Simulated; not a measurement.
## Charge state 0 of Cu_Al in AlN (F-43m)

One charge state (0) of a substitutional impurity in AlN (F-43m), run in a cell of 54 host atoms with 1 Al taken out and 1 Cu put in.

Method: plane-wave PAW DFT, r2SCAN; relaxation and single points of a defect supercell.

**1. Starting point**

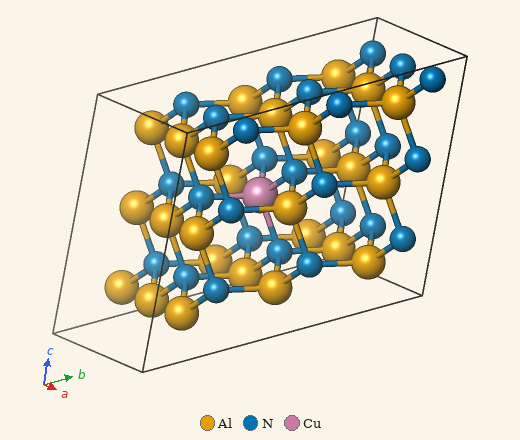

The cell as given, slightly off an axis (aluminium orange, nitrogen blue, copper pink).

The cell holds 54 atoms: 26 Al, 27 N and 1 Cu. Its edges and angles: a = 9.269 Å, b = 9.269 Å, c = 9.269 Å, α = 60.0°, β = 60.0°, γ = 60.0°. It derives from AlN (space group F-43m). Nearest the centre at fractional (0.333, 0.667, 0.667): Cu35 at 0.00 Å, N34 at 1.89 Å, N30 at 1.89 Å, N18 at 1.89 Å, N36 at 1.89 Å, Al23 at 3.09 Å, Al31 at 3.09 Å, Al5 at 3.09 Å.

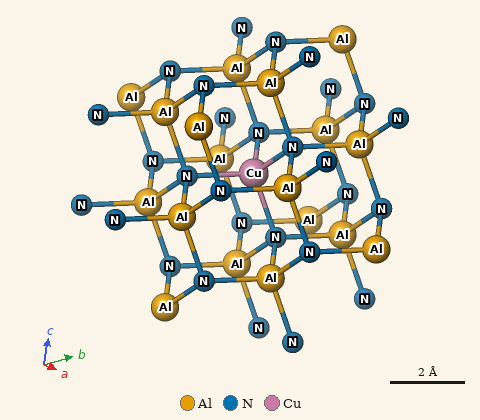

The atoms within 5 Å of the centre.

Coordinates:

```xyz
54
Lattice="0.0000 6.5542 6.5542 6.5542 0.0000 6.5542 6.5542 6.5542 0.0000" Properties=species:S:1:pos:R:3 pbc="T T T"
Al    0.0000    0.0000    0.0000
N     1.0924    1.0924    1.0924
Al    2.1847    2.1847    0.0000
N     3.2771    3.2771    1.0924
Al    4.3695    4.3695    0.0000
N     5.4618    5.4618    1.0924
Al    2.1847    0.0000    2.1847
N     3.2771    1.0924    3.2771
Al    4.3695    2.1847    2.1847
N     5.4618    3.2771    3.2771
Al    6.5542    4.3695    2.1847
N     7.6466    5.4618    3.2771
Al    4.3695    0.0000    4.3695
N     5.4618    1.0924    5.4618
Al    6.5542    2.1847    4.3695
N     7.6466    3.2771    5.4618
Al    8.7389    4.3695    4.3695
N     9.8313    5.4618    5.4618
Al    0.0000    2.1847    2.1847
N     1.0924    3.2771    3.2771
Al    2.1847    4.3695    2.1847
N     3.2771    5.4618    3.2771
Al    4.3695    6.5542    2.1847
N     5.4618    7.6466    3.2771
Al    2.1847    2.1847    4.3695
N     3.2771    3.2771    5.4618
Al    4.3695    4.3695    4.3695
N     5.4618    5.4618    5.4618
Al    6.5542    6.5542    4.3695
N     7.6466    7.6466    5.4618
Al    4.3695    2.1847    6.5542
N     5.4618    3.2771    7.6466
Al    6.5542    4.3695    6.5542
N     7.6466    5.4618    7.6466
Cu    8.7389    6.5542    6.5542
N     9.8313    7.6466    7.6466
Al    0.0000    4.3695    4.3695
N     1.0924    5.4618    5.4618
Al    2.1847    6.5542    4.3695
N     3.2771    7.6466    5.4618
Al    4.3695    8.7389    4.3695
N     5.4618    9.8313    5.4618
Al    2.1847    4.3695    6.5542
N     3.2771    5.4618    7.6466
Al    4.3695    6.5542    6.5542
N     5.4618    7.6466    7.6466
Al    6.5542    8.7389    6.5542
N     7.6466    9.8313    7.6466
Al    4.3695    4.3695    8.7389
N     5.4618    5.4618    9.8313
Al    6.5542    6.5542    8.7389
N     7.6466    7.6466    9.8313
Al    8.7389    8.7389    8.7389
N     9.8313    9.8313    9.8313
```

Known beforehand: the electronic dielectric constant, 4.64, and the static one, 8.51, computed on the host (DFPT, PBEsol, on the r2SCAN cell), and a cell off the functional's own equilibrium shifts the ionic part.

The cell's shortest repeat is 9.3 Å.

The run is spin-polarised, with the moment locked to 2 μB.

**2. Relaxing the atoms, r2SCAN**

Each atom starts 0.05 Å or so off its site in a random direction: a symmetric start keeps its symmetry, and would miss off-centre moves and Jahn–Teller distortions. Forces are taken at one point at (¼, ¼, ¼). The moment is locked at 2 μB to get this spin state; other moments, where tried, are runs of their own.

q0_M2.relax/input.yaml

```yaml
crystal:
  lattice:
    - [0.0, 6.55418986, 6.55418986]
    - [6.55418986, 0.0, 6.55418986]
    - [6.55418986, 6.55418986, 0.0]
  atoms:
    - { symbol: Al, position: [0.0, 0.0, 0.0] }
    - { symbol: "N", position: [0.08333333, 0.08333333, 0.08333333] }
    - { symbol: Al, position: [0.0, 0.0, 0.33333333] }
    - { symbol: "N", position: [0.08333333, 0.08333333, 0.41666667] }
    - { symbol: Al, position: [0.0, 0.0, 0.66666667] }
    - { symbol: "N", position: [0.08333333, 0.08333333, 0.75] }
    - { symbol: Al, position: [0.0, 0.33333333, 0.0] }
    - { symbol: "N", position: [0.08333333, 0.41666667, 0.08333333] }
    - { symbol: Al, position: [0.0, 0.33333333, 0.33333333] }
    - { symbol: "N", position: [0.08333333, 0.41666667, 0.41666667] }
    - { symbol: Al, position: [0.0, 0.33333333, 0.66666667] }
    - { symbol: "N", position: [0.08333333, 0.41666667, 0.75] }
    - { symbol: Al, position: [0.0, 0.66666667, 0.0] }
    - { symbol: "N", position: [0.08333333, 0.75, 0.08333333] }
    - { symbol: Al, position: [0.0, 0.66666667, 0.33333333] }
    - { symbol: "N", position: [0.08333333, 0.75, 0.41666667] }
    - { symbol: Al, position: [0.0, 0.66666667, 0.66666667] }
    - { symbol: "N", position: [0.08333333, 0.75, 0.75] }
    - { symbol: Al, position: [0.33333333, 0.0, 0.0] }
    - { symbol: "N", position: [0.41666667, 0.08333333, 0.08333333] }
    - { symbol: Al, position: [0.33333333, 0.0, 0.33333333] }
    - { symbol: "N", position: [0.41666667, 0.08333333, 0.41666667] }
    - { symbol: Al, position: [0.33333333, 0.0, 0.66666667] }
    - { symbol: "N", position: [0.41666667, 0.08333333, 0.75] }
    - { symbol: Al, position: [0.33333333, 0.33333333, 0.0] }
    - { symbol: "N", position: [0.41666667, 0.41666667, 0.08333333] }
    - { symbol: Al, position: [0.33333333, 0.33333333, 0.33333333] }
    - { symbol: "N", position: [0.41666667, 0.41666667, 0.41666667] }
    - { symbol: Al, position: [0.33333333, 0.33333333, 0.66666667] }
    - { symbol: "N", position: [0.41666667, 0.41666667, 0.75] }
    - { symbol: Al, position: [0.33333333, 0.66666667, 0.0] }
    - { symbol: "N", position: [0.41666667, 0.75, 0.08333333] }
    - { symbol: Al, position: [0.33333333, 0.66666667, 0.33333333] }
    - { symbol: "N", position: [0.41666667, 0.75, 0.41666667] }
    - { symbol: Cu, position: [0.33333333, 0.66666667, 0.66666667], spin: 2.0 }
    - { symbol: "N", position: [0.41666667, 0.75, 0.75] }
    - { symbol: Al, position: [0.66666667, 0.0, 0.0] }
    - { symbol: "N", position: [0.75, 0.08333333, 0.08333333] }
    - { symbol: Al, position: [0.66666667, 0.0, 0.33333333] }
    - { symbol: "N", position: [0.75, 0.08333333, 0.41666667] }
    - { symbol: Al, position: [0.66666667, 0.0, 0.66666667] }
    - { symbol: "N", position: [0.75, 0.08333333, 0.75] }
    - { symbol: Al, position: [0.66666667, 0.33333333, 0.0] }
    - { symbol: "N", position: [0.75, 0.41666667, 0.08333333] }
    - { symbol: Al, position: [0.66666667, 0.33333333, 0.33333333] }
    - { symbol: "N", position: [0.75, 0.41666667, 0.41666667] }
    - { symbol: Al, position: [0.66666667, 0.33333333, 0.66666667] }
    - { symbol: "N", position: [0.75, 0.41666667, 0.75] }
    - { symbol: Al, position: [0.66666667, 0.66666667, 0.0] }
    - { symbol: "N", position: [0.75, 0.75, 0.08333333] }
    - { symbol: Al, position: [0.66666667, 0.66666667, 0.33333333] }
    - { symbol: "N", position: [0.75, 0.75, 0.41666667] }
    - { symbol: Al, position: [0.66666667, 0.66666667, 0.66666667] }
    - { symbol: "N", position: [0.75, 0.75, 0.75] }
  host:
    repeats: [3, 3, 3]
    atoms:
      - { symbol: Al, position: [0.0, 0.0, 0.0] }
      - { symbol: "N", position: [0.25, 0.25, 0.25] }
basis:
  ecutwfc: 500
  xc_grid: 2
hamiltonian:
  xc: r2scan
  pseudopotentials: { kind: paw, paw: { folder: soft_1 } }
kpoints:
  mp_grid: { grid: [1, 1, 1], shift: [0.25, 0.25, 0.25] }
magnetization:
  spin_polarized: true
  initial_magnetization: 2
  spin_locking: { lock_magnetization: hard }
scf:
  occupations: { method: fixed }
  max_iter: 60
output:
  forces: true
  charged_corrections:
    epsilon: 4.64
    static_epsilon: 8.51
    defect_position: [0.333333, 0.666667, 0.666667]
relax:
  f_tol: 0.02
  max_steps: 80
  random_displacement: { amplitude: 0.05, seed: 8992 }
checkpoint:
  write: "../q0_M2.relax.run"
  compress: false
  write_wavefunctions: true
  write_every: 100000
```

On the command line:

```sh
$ dft run input.yaml --threads 4 --pin off --max-ram 7536MiB --backend cpu --events-out ev --progress --plain --runs-dir out
```

Numbers of over 12 decimals in the logs are rounded to 6 here.

What it wrote:

```text
[... repeated set-up lines and file paths are left out, and long positions are rounded to six places ...]
Warning: This run holds its total moment fixed (magnetization.spin_locking.lock_magnetization: hard) and mixes its density by anderson or broyden (scf.mixing.algorithm, typed or taken by auto). [...]
Engine: dft, aarch64-unknown-linux-gnu
Pseudopotentials: kind: paw
Pseudopotential: Al, paw, valence charge 3, recommended cutoff 500 eV (meta_gga), soft_1/Al.paw
Pseudopotential: N, paw, valence charge 5, recommended cutoff 500 eV (meta_gga), soft_1/N.paw
Pseudopotential: Cu, paw, valence charge 19, recommended cutoff 500 eV (meta_gga), soft_1/Cu.paw
Functional definition: r2SCAN
  parameter k0 = 0.174
  parameter k1 = 0.065
  parameter a1 = 4.9479
  exchange = r2scan_x(k0 = k0, k1 = k1, a1 = a1)
  correlation = r2scan_c
Crystal: 54 atoms, lattice volume = 563.102 Å³
Basis set: ecut = 500 eV, 14331 PW (Γ), exchange–correlation on 144×144×144 points (8 copies of the dense FFT grid, shifted against one another)
Bands: 171, of which v1, the nominal top of the filled ones, is band 116 counted from 1 (115 counted from 0)
Symmetry: 1 space group operations
k-points: 1
Non-local potential: Al, projectors of the file, l = 0: 2, l = 1: 2, l = 2: 1
Non-local potential: N, projectors of the file, l = 0: 2, l = 1: 2, l = 2: 1
Non-local potential: Cu, projectors of the file, l = 0: 3, l = 1: 2, l = 2: 3, l = 3: 1
PAW form: soft (Blöchl's): semilocal exchange-correlation on the pseudo side does not see the compensation charge
PAW frozen core: Al, regenerated for the run's functional (the file was generated under x = pbe(κ = 0.804, μ = 0.219515), c = pbe(β = 0.066725))
PAW frozen core: N, regenerated for the run's functional (the file was generated under x = pbe(κ = 0.804, μ = 0.219515), c = pbe(β = 0.066725))
PAW frozen core: Cu, regenerated for the run's functional (the file was generated under x = pbe(κ = 0.804, μ = 0.219515), c = pbe(β = 0.066725))
PAW one-centre angular grid: Al, 302 points (default); XC on 160 Gauss nodes
PAW one-centre angular grid: N, 302 points (default); XC on 160 Gauss nodes
PAW one-centre angular grid: Cu, 590 points (default); XC on 160 Gauss nodes
Initial density: superposition of atomic densities (chi_scale 0.1, normalization cell, long waves kept (reshape's long-wave potential 0.22 eV rms))
Starting moments: Σ|m| = 2 μB on 1 of 54 sites
Initial wavefunctions: pseudopotential atomic-orbital guess
Functional: x = r2scan, c = r2scan; τ floored in thin density (d = 2e-4 eV/Å³)
SCF iter   1: F=—  HF=-31174.302744 eV  |F-HF|=—  |Δ(HF+E_count)|=         —  Δρ=7.07e-2 (↑7.02e-2 ↓7.07e-2)  dr2=1.24e2  dr2_τ=3.63e0  dr2_m=2.64e0  M=2.000 μB ∫|m|=2.023 μB  β_m=1.20  ethr=3.10e-3  ⟨swp⟩=5.0  Hψ=1093  notcnv=0  defer=100
preconditioner: auto → Resta (q_TF=auto, 2.353 Å⁻¹)  ε∞=3.5  [insulator: Δε(μ)=0.060 eV  Ē_g=14.959 eV  n_scr=136 (ndim 8)  ℏωp=23.4 eV  f_vac=0.000  ε∞_Penn≈3.5]
spin=Collinear: Resta preconditioning applied to the charge; magnetization (m = ρ↑ − ρ↓) channel mixes plain (no charge-response kernel on spin).
SCF iter   2: F=—  HF=-31149.406298 eV  |F-HF|=—  |Δ(HF+E_count)|=    2.49e1  Δρ=3.56e-2 (↑3.56e-2 ↓3.50e-2)  dr2=3.47e1  dr2_τ=2.73e-1  dr2_m=2.86e-2  M=2.000 μB ∫|m|=2.173 μB  β_m=1.20  ethr=3.10e-3  ⟨swp⟩=3.0  Hψ=600  notcnv=0  defer=105  κ⁻¹=1.0e0(r=1)
SCF iter   3: F=—  HF=-31147.236997 eV  |F-HF|=—  |Δ(HF+E_count)|=    2.17e0  Δρ=1.82e-2 (↑1.82e-2 ↓1.80e-2)  dr2=4.84e0  dr2_τ=4.74e-2  dr2_m=1.94e-2  M=2.000 μB ∫|m|=2.253 μB  β_m=1.20  ethr=3.10e-3  ⟨swp⟩=3.0  Hψ=485  notcnv=0  defer=104  κ⁻¹=8.8e-2(r=2)
SCF iter   4: F=—  HF=-31148.018939 eV  |F-HF|=—  |Δ(HF+E_count)|=   7.82e-1  Δρ=1.25e-2 (↑1.25e-2 ↓1.23e-2)  dr2=1.72e0  dr2_τ=2.54e-2  dr2_m=7.73e-3  M=2.000 μB ∫|m|=2.216 μB  β_m=1.20  ethr=2.09e-3  ⟨swp⟩=2.0  Hψ=480  notcnv=0  defer=105  κ⁻¹=9.0e-3(r=3)
SCF iter   5: F=—  HF=-31148.300267 eV  |F-HF|=—  |Δ(HF+E_count)|=   2.81e-1  Δρ=7.01e-3 (↑3.51e-3 ↓7.01e-3)  dr2=2.64e-1  dr2_τ=3.23e-3  dr2_m=5.37e-2  M=2.000 μB ∫|m|=2.197 μB  β_m=1.20  ethr=7.43e-4  ⟨swp⟩=2.0  Hψ=293  notcnv=0  defer=105  κ⁻¹=5.9e-3(r=4)
SCF iter   6: F=—  HF=-31148.357617 eV  |F-HF|=—  |Δ(HF+E_count)|=   5.74e-2  Δρ=1.48e-3 (↑1.48e-3 ↓1.47e-3)  dr2=2.83e-2  dr2_τ=4.56e-4  dr2_m=2.73e-4  M=2.000 μB ∫|m|=2.178 μB  β_m=1.20  ethr=1.14e-4  ⟨swp⟩=2.0  Hψ=593  notcnv=0  defer=106  κ⁻¹=4.5e-4(r=5)
SCF iter   7: F=—  HF=-31148.360382 eV  |F-HF|=—  |Δ(HF+E_count)|=   2.76e-3  Δρ=1.05e-3 (↑8.36e-4 ↓1.05e-3)  dr2=1.00e-2  dr2_τ=1.54e-4  dr2_m=3.04e-4  M=2.000 μB ∫|m|=2.183 μB  β_m=1.20  ethr=1.22e-5  ⟨swp⟩=2.0  Hψ=249  notcnv=0  defer=106  κ⁻¹=6.4e-5(r=6)
SCF iter   8: F=—  HF=-31148.360882 eV  |F-HF|=—  |Δ(HF+E_count)|=   5.00e-4  Δρ=3.57e-4 (↑3.34e-4 ↓3.57e-4)  dr2=1.47e-3  dr2_τ=2.14e-5  dr2_m=1.51e-5  M=2.000 μB ∫|m|=2.187 μB  β_m=1.20  ethr=4.33e-6  ⟨swp⟩=2.0  Hψ=449  notcnv=0  defer=106  κ⁻¹=4.2e-6(r=7)
SCF iter   9: F=—  HF=-31148.361890 eV  |F-HF|=—  |Δ(HF+E_count)|=   1.01e-3  Δρ=4.62e-4 (↑1.72e-4 ↓4.62e-4)  dr2=1.47e-3  dr2_τ=4.81e-6  dr2_m=1.39e-4  M=2.000 μB ∫|m|=2.184 μB  β_m=1.20  ethr=6.32e-7  ⟨swp⟩=2.0  Hψ=478  notcnv=0  defer=106  κ⁻¹=1.2e-6(r=8)
[...]
relax step   2: F+E_penalty+E_count = -31149.70668301 eV  Δ(F+E_penalty+E_count) = -1.345e0 eV  max|allowed force component| = 1.500e0 eV/Å  Δτ_max = 0.0799 Å  (8 SCF iters, dr2 threshold 1.00e-4 eV, accepted)
relax step   3: F+E_penalty+E_count = -31150.31918431 eV  Δ(F+E_penalty+E_count) = -6.125e-1 eV  max|allowed force component| = 2.565e-1 eV/Å  Δτ_max = 0.0953 Å  (9 SCF iters, dr2 threshold 1.00e-4 eV, accepted)
relax step   4: F+E_penalty+E_count = -31150.29313814 eV  Δ(F+E_penalty+E_count) = +2.605e-2 eV  max|allowed force component| = 3.439e-1 eV/Å  Δτ_max = 0.0760 Å  (10 SCF iters, dr2 threshold 4.11e-6 eV, rejected (line search))
relax step   5: F+E_penalty+E_count = -31150.33411421 eV  Δ(F+E_penalty+E_count) = -1.493e-2 eV  max|allowed force component| = 3.252e-2 eV/Å  Δτ_max = 0.0338 Å  (12 SCF iters, accepted)
[...]
relax step   6: F+E_penalty+E_count = -31150.33432814 eV  Δ(F+E_penalty+E_count) = -2.139e-4 eV  max|allowed force component| = 1.515e-2 eV/Å  Δτ_max = 0.0032 Å  (8 SCF iters, accepted)
NSCF: frozen V_eff on 1 k-points
the band table was solved once a step of the walk had ended and its energy, with any forces and stress, was formed, with the checks that follow a solve (1942 applications of the Hamiltonian). They found nothing against the state; [...]
iter 1 solved again at ethr=1.28e-11 eV; its pass at ethr=3.10e-3 eV (dr2=2.96e-8 eV) is discarded
SCF iter   1: F=—  HF=-31150.334328 eV  |F-HF|=—  |Δ(HF+E_count)|=         —  Δρ=1.96e-6 (↑1.81e-6 ↓1.96e-6)  dr2=2.95e-8  dr2_τ=2.95e-10  dr2_m=3.84e-10  M=2.000 μB ∫|m|=2.213 μB  β_m=1.20  ethr=1.28e-11  ⟨swp⟩=1.0  Hψ=952  notcnv=0
SCF iter   2: F=-31150.334328 eV  HF=-31150.334328 eV  |F-HF|=3.08e-8  |Δ(HF+E_count)|=   2.60e-8  Δρ=1.63e-6 (↑1.36e-6 ↓1.63e-6)  dr2=1.90e-8  dr2_τ=1.32e-10  dr2_m=1.34e-10  M=2.000 μB ∫|m|=2.213 μB  ethr=1.27e-11  ⟨swp⟩=3.0  Hψ=585  notcnv=0
SCF 7 converged in 2 iterations: F = -31150.334328 eV  dr2 = 1.90e-8
NSCF: frozen V_eff on 1 k-points
the band table was solved once a step of the walk had ended and its energy, with any forces and stress, was formed, with the checks that follow a solve (1332 applications of the Hamiltonian). They found nothing against the state; [...]
SCF converged after 2 iterations
Stability not checked: this state was not tested for a lower state beside it, because the mixer in use, unlike msr1, does not test its closes by its own steps (another_mixer; see scf.mixing.algorithm and scf.lower_state_search)
Magnetization: 2.0000 μB (117.0000 up, 115.0000 down)
Absolute magnetization: 2.2205 μB (∫|ρ↑−ρ↓|, with the PAW one-centre terms)
Spin contamination: 0.0091 ħ² per cell (⟨S²⟩ above its minimum at these occupations)
Per-site moments (μB) at R_I (Å): [(2.3871858103233444e-5, 0.779868), (-0.000153896, 0.779701), (2.4940264622033164e-5, 0.779489), [... 51 left out ...]
Free energy (F): -31150.334328 eV
Harris-Foulkes:  -31150.334328 eV  (|F-HF|=3.08e-8)
Internal energy: -31150.334328 eV  (E = F + TS)
E sigma→0 (E₀):  -31150.334328 eV
Fermi energy:    7.711274 (↑ 7.445613, ↓ 7.711274) eV
--- Per-component energies (eV) ---
  E_band       = -226.096069
  E_kinetic    = 4493.241925
  E_local      = -13112.697740  (includes V_loc(G=0)·N_el)
  E_nonlocal   = 2055.836613
  E_hartree    = 5413.857585
  E_xc         = -2624.147011
  E_vxc        = -3237.207096  (∫ρ·V_xc dr)
  E_paw        = -17681.028301  (= ΣΔE_a)
  E_vpaw       = -1426.704702  (= ΣTr[D̂ρ^β])
  E_aug_tail   = 0.000229  (compensation charges beyond the density's cutoff)
  E_vtau       = 173.718671  (kinetic-family band-sum trace: ∫τ·v_τ [+ j·A + Jᵃ·Aᵃ] dr)
  E_ewald      = -9692.735462
  E_core_change = -2.662167  (= ΣΔE_core)
  E_smearing   = -0.000000  (= −TS)
  E_closure    = -0.000000  (closes the sum)
  Σ components = -31150.334328   (vs F -31150.334328, Δ=0.00e0)
--- Forces (eV/Å), atoms counted from 1 ---
  atom   1  Al    -0.00188160    -0.00196273    -0.00008791
  atom   2  N      0.00014824    -0.00020948    -0.00116132
  [... 2 atoms left out ...]
  atom   5  Al    -0.00111415     0.00516123    -0.00052535
  [... 7 atoms left out ...]
  atom  13  Al    -0.00215692    -0.00304804     0.00615869
  [... 4 atoms left out ...]
  atom  18  N     -0.00202820    -0.00242644    -0.00324071
  [... 4 atoms left out ...]
  atom  23  Al    -0.00227074     0.00086936    -0.00416881
  [... 6 atoms left out ...]
  atom  30  N      0.00153570     0.00753411     0.00360421
  atom  31  Al    -0.00496057    -0.00584505     0.00366509
  [... 2 atoms left out ...]
  atom  34  N      0.00318025     0.00565498    -0.00526085
  atom  35  Cu     0.00077664    -0.01522048    -0.00034101
  atom  36  N     -0.00377935     0.01308357     0.00290154
  [... 16 atoms left out ...]
  atom  53  Al     0.00626527    -0.00342611    -0.00403719
  [... 1 atom left out ...]
  max |Σ_I F_I| component: 4.29e-3 eV/Å
--- Band table (eV) ---
  k-point 0 ↑: bands = ["-109.6328", "-65.5855", "-65.5786", "-65.0838", [... 163 left out ...] "18.0263", "18.1360", "18.8271", "18.9995"]
  k-point 0 ↓: bands = ["-108.3957", "-64.2810", "-64.2781", "-64.0917", [... 163 left out ...] "18.0999", "18.1827", "18.8375", "19.0099"]
--- Relaxed structure (6 steps of the walk, 5 accepted, 0 SCFs on fresh bases) ---
  F+E_penalty+E_count = -31150.33432814 eV   max|allowed force component| = 1.515e-2 eV/Å
  atoms:
    - { symbol: Al, position: [0.000110, -0.000334, -0.000360] }
    - { symbol: N, position: [0.083500, 0.083300, 0.083301] }
    [... 2 atoms left out ...]
    - { symbol: Al, position: [0.000931, 0.001269, 0.665139] }
    [... 7 atoms left out ...]
    - { symbol: Al, position: [0.000925, 0.665113, 0.001311] }
    [... 4 atoms left out ...]
    - { symbol: N, position: [0.073064, 0.752063, 0.752110] }
    [... 4 atoms left out ...]
    - { symbol: Al, position: [0.333901, -0.000199, 0.667193] }
    [... 6 atoms left out ...]
    - { symbol: N, position: [0.418712, 0.406206, 0.751975] }
    - { symbol: Al, position: [0.333913, 0.667287, -0.000312] }
    [... 2 atoms left out ...]
    - { symbol: N, position: [0.418855, 0.752064, 0.406187] }
    - { symbol: Cu, position: [0.335453, 0.668262, 0.668596] }
    - { symbol: N, position: [0.421601, 0.755217, 0.754987] }
    [... 16 atoms left out ...]
    - { symbol: Al, position: [0.666348, 0.667300, 0.667212] }
    [... 1 atom left out ...]
```

Wall time 1.9 min (4 threads of Arm Neoverse V2, shared host); peak memory 1.9 GiB.

(Continued in part 2 of 2.)

[Logs are printed without paths, hosts, clocks, repeated set-up lines and the standing remarks that a program may print on its own settings, such as how far it seeks lower states.]

[Hosts, paths, dates, database ids (printed as entryN), source tags and the programs' standing remarks are cut or masked in the printed files.]

[A defect's name tells the site on which it was built; relaxed atoms can leave that site.]

[For some hosts the program warned that the k-mesh of the response run may be too coarse for force constants and the static dielectric constant; such warnings are not shown here.]
